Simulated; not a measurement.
## Band extrema and thermoelectric coefficients of AlAs

Aim: where do the bands of AlAs have their extrema, how heavy are electrons and holes, and what Seebeck coefficient follows?

Method: DFT PBE, scalar-relativistic, plane waves, PAW.

### Step 1. Set-up

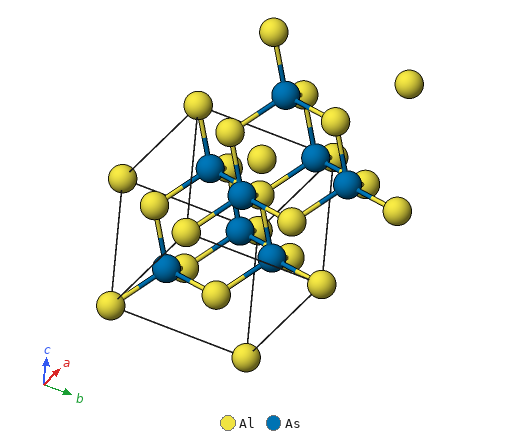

The starting structure, seen from a free direction (aluminium yellow, arsenic blue). 2×1×1 cells are drawn. This picture shows the conventional cell, with its axes. Bonds to atoms that aren't drawn are left out. Some periodic images of atoms are drawn too.

### Step 2. A first look on a coarse mesh

A cheap first run: it tells metal from semiconductor and sets the mesh and the occupations of what follows.

File input.yaml:

```yaml
crystal:
  lattice:
    - [0.0, 2.8304, 2.8304]
    - [2.8304, 0.0, 2.8304]
    - [2.8304, 2.8304, 0.0]
  atoms:
    - { symbol: Al, position: [0.0, 0.0, 0.0] }
    - { symbol: As, position: [0.75, 0.75, 0.75] }
kpoints:
  mp_grid: { grid: [6, 6, 6] }
hamiltonian:
  xc: pbe
scf:
  occupations: { method: gaussian, width: 0.05 }
output:
  forces: true
  stress: true
  eigenvalues: true
```

Run with:

```console
$ dft run input.yaml --threads 8 --pin off --max-ram 16384MiB --backend cpu --events-out ev --progress --plain --runs-dir out
```

Numbers of over 12 decimals in the logs are rounded to 6 here.

The log of the run:

```text
Engine: dft, aarch64-unknown-linux-gnu
Pseudopotentials: kind: paw
Pseudopotential: Al, paw, valence charge 3, recommended cutoff 420 eV (normal), Al.paw
Pseudopotential: As, paw, valence charge 15, recommended cutoff 420 eV (normal), As.paw
Functional definition: PBE
  parameter kappa = 0.804
  parameter beta = 0.066725
  exchange = pbe_x(kappa = kappa, mu = beta*pi^2/3)
  correlation = pbe_c(beta = beta)
Crystal: 2 atoms, lattice volume = 45.350 Å³
Basis set: ecut = 420 eV, 893 PW (Γ), exchange–correlation on 54×54×54 points (8 copies of the dense FFT grid, shifted against one another)
Bands: 13, of which v1, the nominal top of the filled ones, is band 9 counted from 1 (8 counted from 0)
Symmetry: 24 space group operations
Space group: F-43m (ITA 216), of the structure as read, at distance tolerance 3.6e-5 Å
k-points: 16 of 216 (time reversal used)
Non-local potential: Al, projectors of the file, l = 0: 2, l = 1: 2, l = 2: 1
Non-local potential: As, projectors of the file, l = 0: 2, l = 1: 2, l = 2: 3, l = 3: 1
PAW form: soft (Blöchl's): semilocal exchange-correlation on the pseudo side does not see the compensation charge
PAW one-centre angular grid: Al, 110 points (default); XC on 64 Gauss nodes
PAW one-centre angular grid: As, 590 points (default); XC on 64 Gauss nodes
Initial density: superposition of atomic densities (neutral atoms: chi_scale 0, normalization atom), corrected by the library's trained network
Initial wavefunctions: pseudopotential atomic-orbital guess
Functional: x = pbe(κ = 0.804, μ = 0.219515), c = pbe(β = 0.066725)
SCF iter   1: F=—  HF=-5394.591813 eV  |F-HF|=—  |Δ(HF+E_count)|=         —  Δρ=1.41e-3  dr2=1.64e-3  ethr=1.77e-3  ⟨swp⟩=5.4  Hψ=1245  notcnv=0
preconditioner: auto → none  [insulator: Δε(μ)=1.420 eV  Ē_g=9.905 eV  σ=0.050 eV  W_gap=1.00  n_scr=14 (ndim 8)  ℏωp=15.6 eV  f_vac=0.006  D(μ)=0.00/eV (n_scr^D=0)  ε∞_Penn≈3.5]
SCF iter   2: F=—  HF=-5394.591176 eV  |F-HF|=—  |Δ(HF+E_count)|=   6.37e-4  Δρ=4.32e-4  dr2=7.97e-5  ethr=9.10e-6  ⟨swp⟩=1.9  Hψ=379  notcnv=0
SCF iter   3: F=—  HF=-5394.591174 eV  |F-HF|=—  |Δ(HF+E_count)|=   2.39e-6  Δρ=1.72e-4  dr2=8.47e-6  ethr=4.43e-7  ⟨swp⟩=2.1  Hψ=261  notcnv=0
SCF iter   4: F=—  HF=-5394.591183 eV  |F-HF|=—  |Δ(HF+E_count)|=   9.78e-6  Δρ=2.14e-5  dr2=1.99e-7  ethr=4.71e-8  ⟨swp⟩=3.0  Hψ=352  notcnv=0
iter 5 did not close the SCF: its close was put off for the readings that it lacked (scf_convergence_deferred on its scf_iter line)
SCF iter   5: F=-5394.591183 eV  HF=-5394.591183 eV  |F-HF|=2.17e-8  |Δ(HF+E_count)|=   1.43e-7  Δρ=9.43e-6  dr2=2.21e-8  ethr=1.10e-9  ⟨swp⟩=2.0  Hψ=352  notcnv=0
SCF iter   6: F=-5394.591183 eV  HF=-5394.591183 eV  |F-HF|=3.80e-10  |Δ(HF+E_count)|=   2.71e-8  Δρ=1.20e-6  dr2=4.97e-10  ethr=1.23e-10  ⟨swp⟩=2.0  Hψ=642  notcnv=0
SCF 1 converged in 6 iterations: F = -5394.591183 eV  dr2 = 4.97e-10
  greatest PAW one-centre occupation: 0.999 electrons in one spin orbital (limit 2), on the As atom at site 1 (counted from 0), in its partial waves of l = 2
SCF converged after 6 iterations
Free energy (F): -5394.591183 eV
Harris-Foulkes:  -5394.591183 eV  (|F-HF|=3.80e-10)
Internal energy: -5394.591183 eV  (E = F + TS)
E sigma→0 (E₀):  -5394.591183 eV
Fermi energy:    7.092996 eV
--- Per-component energies (eV) ---
  E_band       = -266.154085
  E_kinetic    = 126.864516
  E_local      = -2113.773711  (includes V_loc(G=0)·N_el)
  E_nonlocal   = -659.943135
  E_hartree    = 1130.806080
  E_xc         = -119.120757
  E_vxc        = -108.470703  (∫ρ·V_xc dr)
  E_paw        = -2303.088122  (= ΣΔE_a)
  E_vpaw       = 227.557480  (= ΣTr[D̂ρ^β])
  E_aug_tail   = 0.000006  (compensation charges beyond the density's cutoff)
  E_ewald      = -1456.336059
  E_smearing   = -0.000000  (= −TS)
  E_closure    = 0.000000  (closes the sum)
  Σ components = -5394.591183   (vs F -5394.591183, Δ=0.00e0)
--- Forces (eV/Å), atoms counted from 1 ---
  atom   1  Al    -0.00000000     0.00000000     0.00000000
  atom   2  As     0.00000000    -0.00000000    -0.00000000
  max |Σ_I F_I| component: 1.92e-16 eV/Å
--- Stress (GPa, compression-positive) ---
        2.602979      -0.000000      -0.000000
       -0.000000       2.602979       0.000000
       -0.000000       0.000000       2.602979
  P = ⅓ Tr σ = 2.6030 GPa (26.030 kbar)
--- Band table (eV; the first three rows and the last of 16) ---
  k-point 0: bands = [... 5 lower, -5.4914, 6.3722, 6.3722, 6.3722, 8.4253, 10.6720, 10.6720, 10.6720]
  k-point 1: bands = [... 5 lower, -5.2235, 4.2796, 6.1104, 6.1104, 9.2010, 11.1072, 11.1072, 11.5720]
  k-point 2: bands = [... 5 lower, -4.5460, 1.8879, 5.7115, 5.7115, 8.7459, 11.2432, 11.2432, 13.8753]
  k-point 15: bands = [... 5 lower, -3.5024, 1.1889, 3.4440, 3.6916, 9.5472, 10.4938, 13.5009, 14.2103]
```

Elapsed: 0.29 s, on 8 threads of Arm Neoverse V2, shared host; peak memory 0.31 GiB.

Numbers from this step:

```
free energy                         : -5394.5912 eV
pressure                            : 2.603 GPa
energy per atom                     : -2697.2956 eV
volume per atom                     : 22.67 Å³/atom
VBM k                               : 0, 0, 0
CBM k                               : 0, -0.5, -0.5
gap on the ground-state mesh        : 1.442 eV
direct gap on the ground-state mesh : 2.053 eV
```

The cell starts compressed (2.6 GPa), and the mesh shows a gap of 1.44 eV.

### Step 3. Run at the given cell

The cell keeps its given size, so that the results do not carry the functional's error in volume. Symmetry or small forces leave the ions in place.

input.yaml, the sections that differ from step 2:

```yaml
kpoints:
  mp_grid: { grid: [8, 8, 8] }
scf:
  occupations: { method: gaussian, width: 0.02 }
output:
  forces: true
  stress: true
  eigenvalues: true
  populations: true
  write_density: true
  write_potential: true
  elf: true
  volumetric_format: npy
# crystal, hamiltonian: as in step 2
```

The log of the run:

```text
[...]
Crystal: 2 atoms, lattice volume = 45.350 Å³
Basis set: ecut = 420 eV, 893 PW (Γ), exchange–correlation on 54×54×54 points (8 copies of the dense FFT grid, shifted against one another)
Bands: 13, of which v1, the nominal top of the filled ones, is band 9 counted from 1 (8 counted from 0)
Symmetry: 24 space group operations
[...]
k-points: 29 of 512 (time reversal used)
[...]
SCF iter   1: F=—  HF=-5394.602280 eV  |F-HF|=—  |Δ(HF+E_count)|=         —  Δρ=1.65e-3  dr2=2.26e-3  ethr=1.77e-3  ⟨swp⟩=6.1  Hψ=2339  notcnv=0
[...]
SCF iter   6: F=-5394.601586 eV  HF=-5394.601586 eV  |F-HF|=6.69e-10  |Δ(HF+E_count)|=   6.85e-9  Δρ=1.11e-6  dr2=2.94e-10  ethr=2.23e-11  ⟨swp⟩=4.9  Hψ=1872  notcnv=0
SCF 1 converged in 6 iterations: F = -5394.601586 eV  dr2 = 2.94e-10
[...]
SCF converged after 6 iterations
Free energy (F): -5394.601586 eV
[...]
Internal energy: -5394.601586 eV  (E = F + TS)
E sigma→0 (E₀):  -5394.601586 eV
Fermi energy:    7.089464 eV
[...]
--- Stress (GPa, compression-positive) ---
        2.586561      -0.000000      -0.000000
        0.000000       2.586561       0.000000
       -0.000000       0.000000       2.586561
  P = ⅓ Tr σ = 2.5866 GPa (25.866 kbar)
--- Band table (eV; the first three rows and the last of 29) ---
  k-point 0: bands = [... 5 lower, -5.4965, 6.3671, 6.3671, 6.3671, 8.4211, 10.6706, 10.6706, 10.6706]
  k-point 1: bands = [... 5 lower, -5.3438, 4.9437, 6.2069, 6.2069, 9.1675, 10.9518, 10.9518, 11.0734]
  k-point 2: bands = [... 5 lower, -4.9203, 2.9885, 5.8906, 5.8906, 8.9908, 11.2919, 11.2919, 12.8236]
  k-point 28: bands = [... 5 lower, -3.5011, 1.2909, 3.1984, 3.5536, 10.6960, 12.0178, 12.0829, 12.4338]
--- Löwdin populations: 2 sites ---
  site symbol       q [e]
     0     Al      2.5999
     1     As     15.3485
  spilling = 0.002868 (of n_electrons = 18.000000)
```

Wall time 0.44 s (8 threads); peak memory 0.34 GiB.

This step gave:

```
free energy                         : -5394.6016 eV
pressure                            : 2.587 GPa
energy per atom                     : -2697.3008 eV
gap on the ground-state mesh        : 1.445 eV
direct gap on the ground-state mesh : 2.054 eV
```

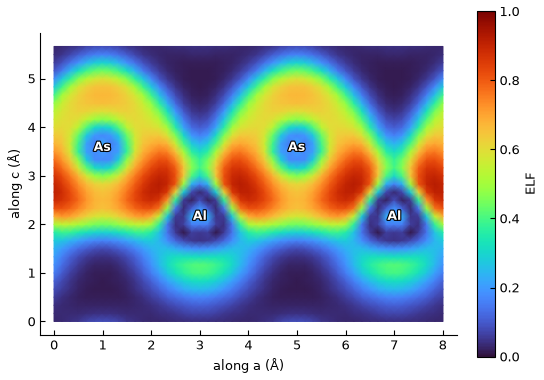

ELF in the ac plane of a cell with a along [110], b along [-110] and c along [001] of the cube at fractional y = 0.000, with atoms of Al and As within 0.2 Å of it. It is the smooth field of the valence electrons, not physical close to the nuclei. The map starts off the cell's origin, so that atoms lie inside it.

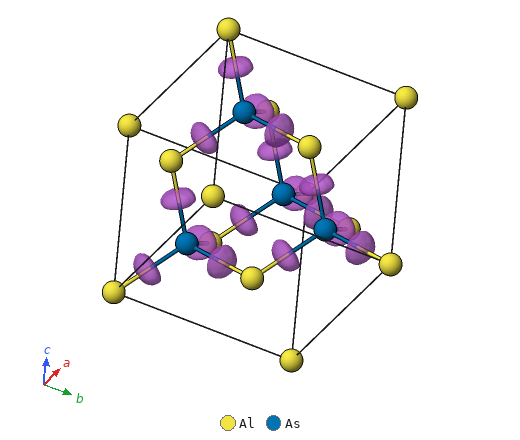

Surface of ELF = 0.84. Bonds to atoms that aren't drawn are left out.

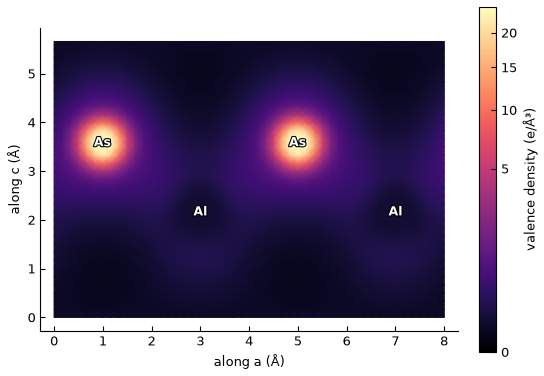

Valence density in the ac plane of a cell with a along [110], b along [-110] and c along [001] of the cube at fractional y = 0.000, with atoms of Al and As within 0.2 Å of it. It is the smooth field of the valence electrons, not physical close to the nuclei. The map starts off the cell's origin, so that atoms lie inside it. The colour scale is stretched toward low values.

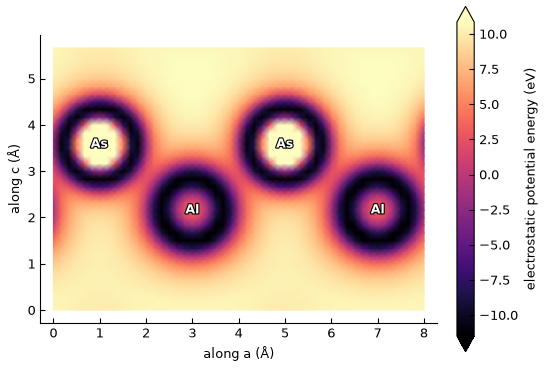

Electrostatic potential energy in the ac plane of a cell with a along [110], b along [-110] and c along [001] of the cube at fractional y = 0.000, with atoms of Al and As within 0.2 Å of it. With pseudopotentials it is smooth inside the atoms' cores, unlike the true potential. The map starts off the cell's origin, so that atoms lie inside it.

### Step 4. Bands over the whole zone

A mesh of 16×16×16 points at fixed density shows where the extrema lie and feeds the interpolation.

input.yaml, the sections that differ from step 3:

```yaml
kpoints:
  mp_grid: { grid: [8, 8, 8] }
  band_path:
    path:
      - [[0.0, 0.0, 0.0], [-0.5, -0.5, 0.0], [-0.375, -0.375, 0.25]]
      - [[-0.375, 0.0, 0.375], [0.0, 0.0, 0.0], [0.0, 0.0, 0.5], [-0.5, -0.25, 0.25], [-0.5, -0.5, 0.0]]
    npoints: 8
scf:
  occupations: { method: gaussian, width: 0.01 }
  n_extra_bands: 8
output:
  eigenvalues: true
  boltztrap: { nscf_kmesh: [16, 16, 16] }
checkpoint:
  read: start.run
  write: ck
  compress: false
  write_wavefunctions: false
  write_every: 100000
# crystal, hamiltonian: as in step 3
```

The log of the run:

```text
Warning: checkpoint.read: basis.xc_grid differs: saved 2, current 1 (points along each axis for each point of the dense box; where the key is left out runs that use forces, runs that use the stress, dielectric runs by a finite field, finite-displacement phonons, runs of phonons.displacement_patterns under a GGA or a meta-GGA, phonons by method: dfpt, dielectric runs by the response, runs on support functions, runs on [...]
[...]
Crystal: 2 atoms, lattice volume = 45.350 Å³
Basis set: ecut = 420 eV, 893 PW (Γ)
Bands: 17, of which v1, the nominal top of the filled ones, is band 9 counted from 1 (8 counted from 0)
Symmetry: 24 space group operations
[...]
k-points: 29 of 512 (time reversal used)
[...]
iter 1 solved again at ethr=2.10e-7 eV; its pass at ethr=3.10e-3 eV (dr2=3.78e-5 eV) is discarded
SCF iter   1: F=—  HF=-5394.601638 eV  |F-HF|=—  |Δ(HF+E_count)|=         —  Δρ=1.73e-6  dr2=6.16e-10  ethr=2.10e-7  ⟨swp⟩=2.9  Hψ=4004  notcnv=0
eigensolver tolerance schedule: the retry pair's looser diagonalisation over-reported the residual by 61445.93 of it (diagonalisation noise at an unbounded share of the residual, at the tolerance the schedule requests for it); recorded, not acted on — ethr = c·dr2/N_el stays at c = 1.0e-1
[...]
SCF iter   2: F=-5394.601638 eV  HF=-5394.601638 eV  |F-HF|=2.06e-10  |Δ(HF+E_count)|=   1.84e-8  Δρ=1.23e-6  dr2=3.70e-10  ethr=3.42e-12  ⟨swp⟩=3.9  Hψ=1366  notcnv=0
SCF 1 converged in 2 iterations: F = -5394.601638 eV  dr2 = 3.70e-10
[...]
NSCF: frozen V_eff on 50 k-points
[...]
SCF converged after 2 iterations
Free energy (F): -5394.601638 eV
[...]
Internal energy: -5394.601638 eV  (E = F + TS)
E sigma→0 (E₀):  -5394.601638 eV
Fermi energy:    7.089452 eV
[...]
--- Band table (eV; the first three rows and the last of 29) ---
  k-point 0: bands = [... 5 lower, -5.4965, 6.3671, 6.3671, 6.3671, 8.4212, 10.6706, 10.6706, 10.6706, ... 4 higher]
  k-point 1: bands = [... 5 lower, -5.3438, 4.9437, 6.2069, 6.2069, 9.1675, 10.9518, 10.9518, 11.0734, ... 4 higher]
  k-point 2: bands = [... 5 lower, -4.9203, 2.9885, 5.8905, 5.8905, 8.9908, 11.2919, 11.2919, 12.8236, ... 4 higher]
  k-point 28: bands = [... 5 lower, -3.5011, 1.2909, 3.1983, 3.5536, 10.6960, 12.0178, 12.0829, 12.4338, ... 4 higher]
```

Run time: 1.2 s. Hardware: 8 threads; peak memory 0.34 GiB; 8.1 s of CPU time.

The electronic bands at the labelled points (eV, zero at the Fermi level of the run; v1 is the highest filled band, c1 the lowest empty one):

```csv
point,v3,v2,v1,c1,c2,c3,c4
Γ,-0.72,-0.72,-0.72,1.33,3.58,3.58,3.58
X,-6.14,-2.89,-2.89,0.72,1.58,9.61,9.61
U,-5.88,-4.12,-2.52,1.52,4.26,7.46,7.61
jump to K,-5.88,-4.12,-2.52,1.52,4.26,7.46,7.61
Γ,-0.72,-0.72,-0.72,1.33,3.58,3.58,3.58
L,-6.28,-1.54,-1.54,1.43,3.97,3.97,7.04
W,-5.80,-3.89,-3.54,3.61,4.93,4.99,5.34
X,-6.14,-2.89,-2.89,0.72,1.58,9.61,9.61
```

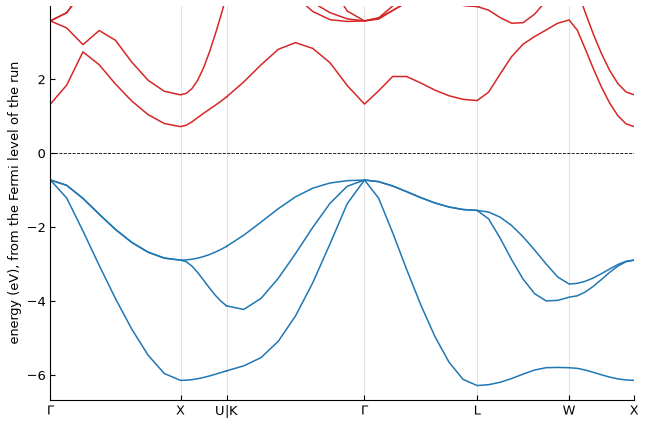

Electronic bands along the path; lines of filled and empty bands in two colours.

The path shows an indirect gap of 1.44 eV (valence top at Γ, conduction bottom at X). The least direct gap is 2.05 eV.

### Step 5. Curvature at the band edges

The curvature is taken from levels at small steps around each extremum, in 13 directions and at two step lengths.

input.yaml, the sections that differ from step 4:

```yaml
kpoints:
  mp_grid: { grid: [8, 8, 8] }
output:
  eigenvalues: true
  eigenstates:
    kpoints:
      - [0.0, -0.5, -0.5]
      - [0.0, -0.496396223, -0.496396223]
      - [0.003603777, -0.5, -0.496396223]
      - [0.003603777, -0.496396223, -0.5]
      - [0.002548255, -0.497451745, -0.494903489]
      - [-0.002548255, -0.497451745, -0.5]
      - [0.002548255, -0.494903489, -0.497451745]
      - [-0.002548255, -0.5, -0.497451745]
      [... 204 more points cut here ...]
# crystal, hamiltonian, scf, checkpoint: as in step 4
```

The log of the run:

```text
[...]
Crystal: 2 atoms, lattice volume = 45.350 Å³
Basis set: ecut = 420 eV, 893 PW (Γ)
Bands: 17, of which v1, the nominal top of the filled ones, is band 9 counted from 1 (8 counted from 0)
Symmetry: 24 space group operations
[...]
k-points: 29 of 512 (time reversal used)
[...]
SCF iter   2: F=-5394.601638 eV  HF=-5394.601638 eV  |F-HF|=2.06e-10  |Δ(HF+E_count)|=   1.84e-8  Δρ=1.23e-6  dr2=3.70e-10  ethr=3.42e-12  ⟨swp⟩=3.9  Hψ=1366  notcnv=0
SCF 1 converged in 2 iterations: F = -5394.601638 eV  dr2 = 3.70e-10
[...]
SCF converged after 2 iterations
Free energy (F): -5394.601638 eV
[...]
Internal energy: -5394.601638 eV  (E = F + TS)
E sigma→0 (E₀):  -5394.601638 eV
Fermi energy:    7.089452 eV
[...]
--- Band table (eV; the first three rows and the last of 29) ---
  k-point 0: bands = [... 5 lower, -5.4965, 6.3671, 6.3671, 6.3671, 8.4212, 10.6706, 10.6706, 10.6706, ... 4 higher]
  k-point 1: bands = [... 5 lower, -5.3438, 4.9437, 6.2069, 6.2069, 9.1675, 10.9518, 10.9518, 11.0734, ... 4 higher]
  k-point 2: bands = [... 5 lower, -4.9203, 2.9885, 5.8905, 5.8905, 8.9908, 11.2919, 11.2919, 12.8236, ... 4 higher]
  k-point 28: bands = [... 5 lower, -3.5011, 1.2909, 3.1983, 3.5536, 10.6960, 12.0178, 12.0829, 12.4338, ... 4 higher]
```

The job ended after 1.4 s (8 threads; peak memory 0.34 GiB; 9.5 s of CPU time).

Numbers from this step:

```
gap                             : 1.445 eV
least direct gap at the extrema : 2.054 eV
```

Principal masses from central differences at 0.008 and 0.03 1/Å; none where several bands meet, where no mass tensor could be fitted or where the gap at the point is too small for a parabola. Band extrema:

```csv
band,point,k1,k2,k3,valleys in the zone,degeneracy,E - E_VBM (eV),direct gap there (eV),m1 (m_e),m2 (m_e),m3 (m_e),DOS mass of one valley (m_e),conductivity mass (m_e),non-parabolicity (1/eV)
conduction,X,0,-0.5,-0.5,3,1,1.445,3.611,0.238,0.238,0.849,0.364,0.314,-
conduction,Γ,0,0,0,1,1,2.054,2.054,0.114,0.114,0.114,0.114,0.114,0.63
conduction,L,0,0,-0.5,4,1,2.149,2.97,0.144,0.144,1.66,0.325,0.207,-
valence,Γ,0,0,0,1,3,0,2.054,-,-,-,-,-,-
```

Cartesian directions of the cell. Directional masses, by row:

```csv
band,point,branch from the edge,offset from the edge (eV),m along 100 (m_e),m along 010 (m_e),m along 001 (m_e),m along 110 (m_e),m along 101 (m_e),m along 011 (m_e),m along 111 (m_e)
conduction,X,1,0,0.847,0.238,0.238,0.372,0.372,0.239,0.314
conduction,Γ,1,0,0.114,0.114,0.114,0.114,0.114,0.114,0.114
conduction,L,1,0,0.207,0.207,0.207,0.368,0.144,0.144,0.16
valence,Γ,1,0,0.481,0.481,0.481,5.13,5.13,5.13,1.22
valence,Γ,2,0,0.481,0.481,0.481,0.481,0.481,0.481,1.22
valence,Γ,3,0,0.12,0.12,0.12,0.0977,0.0977,0.0977,0.092
```

Band alignment, in eV, zero at the valence-band maximum:

```csv
,energy (eV)
conduction X,1.45
conduction Γ,2.05
conduction L,2.15
valence Γ,0.00
valence Γ,0.00
valence Γ,0.00
```

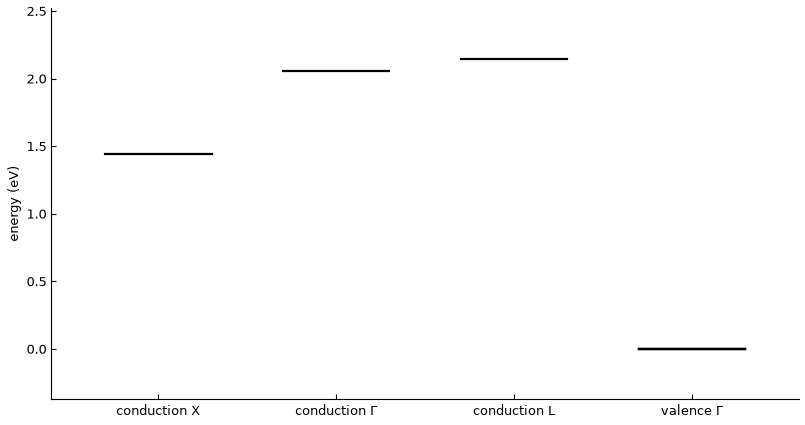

Band alignment.

The refined gap is 1.445 eV, within a few meV of the value on the ground-state mesh. The valence top is threefold here, which spin–orbit coupling would split.

[end of part 1 of 2]

[Launcher and loader lines and one remark on files are left out of these logs.]

[Logs are printed without paths, hosts, clocks, repeated set-up lines and the standing remarks that a program may print on its own settings, such as how far it seeks lower states.]

[Hosts, paths, dates, database ids (printed as entryN), source tags and the programs' standing remarks are cut or masked in the printed files.]
